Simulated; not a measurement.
In doubt: masses and optical values from hybrid runs of this build are listed as unsure (in some of the runs), which bears on the screening that GW takes from such a start.

System: Boron (R-3m, 12 atoms a cell).

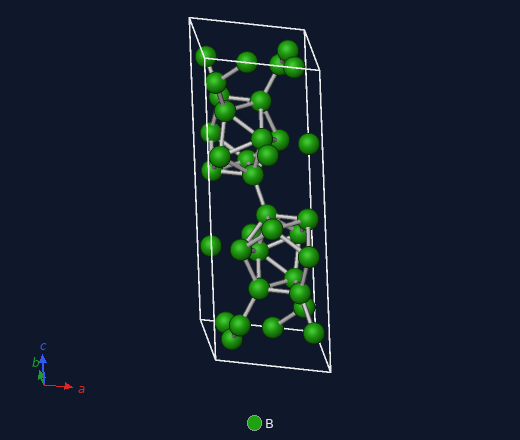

The structure (boron green). Bonds to atoms that aren't drawn are left out.

The structure is trigonal, space group R-3m (No. 166). The conventional cell has a = 4.918 Å, b = 4.918 Å, c = 12.581 Å, α = 90.00°, β = 90.00°, γ = 120.00°. B has 6 B at 1.67 to 1.81 Å nearest. Nearest to B lie 5 B at 1.79 to 1.81 Å.

```
B
1.0
     2.45895    1.41968    4.19350
    -2.45895    1.41968    4.19350
     0.00000   -2.83935    4.19350
B
12
Cartesian
  -1.5821 0.9134 2.8264
  0.0000 -1.8269 2.8264
  1.5821 0.9134 2.8264
  1.5821 -0.9134 9.7541
  -1.5821 -0.9134 9.7541
  0.0000 1.8269 9.7541
  -1.0067 0.5812 4.4995
  0.0000 -1.1625 4.4995
  1.0067 0.5812 4.4995
  1.0067 -0.5812 8.0810
  -1.0067 -0.5812 8.0810
  0.0000 1.1625 8.0810
```

The cell and positions come from the Crystallography Open Database and are kept as given unless a step says otherwise. PAW set soft_2, made with PBE.

Gaps computed with an electronic-structure code without a self-energy: HSE06 2.01 eV, r2SCAN 1.53 eV and PBE0 2.68 eV.

Q: What gap should G0W0 on HSE06 give (4×4×4 mesh, 366 empty bands, screening to 150 eV, default PAW files)?

About 2.13 eV: on its mesh the run moves the gap from 2.01 eV by +0.12 eV. Among the scalar-relativistic levels given, HSE06 is nearest (−0.12 eV). Bands and cutoff are finite, so the gap is not at the basis limit. The miss can reach some tenths of an eV and take either sign; the mesh is an error of its own.

Measured cost of this study's runs, whether or not they are used above (B, 12 atoms), all on 1 × NVIDIA H100 80GB HBM3 (shared by up to 3 runs) with 3 threads of AMD EPYC 7R13 (Zen 3), shared host:

| run | level | k-mesh | cutoff | empty bands | screening cutoff | frequencies | wall time |
| --- | --- | --- | --- | --- | --- | --- | --- |
| SCF and bands | HSE06 | 4×4×4 | 420 eV | – | – | – | 18 s |
| SCF and bands | r2SCAN | 6×6×6 | 500 eV | – | – | – | 2.8 s |
| G0W0 | HSE06 | 4×4×4 | 420 eV | 366 | 150 eV | contour deformation | 35 s |
| SCF and bands | PBE0 | 4×4×4 | 420 eV | – | – | – | 20 s |

[Paths, hosts, dates, memory and timing lines, banners, echoed tables and standing remarks are left out of the program output.]

[Logs are printed without paths, hosts, clocks, repeated set-up lines and the standing remarks that a program may print on its own settings, such as how far it seeks lower states.]

[Runs of the session that timed out or met a known fault of the program may be left out.]

[Cells called generated may have been cut or substituted from an entry of the Crystallography Open Database or the Materials Project.]

[Hosts, paths, dates, database ids (printed as entryN), source tags and the programs' standing remarks are cut or masked in the printed files.]
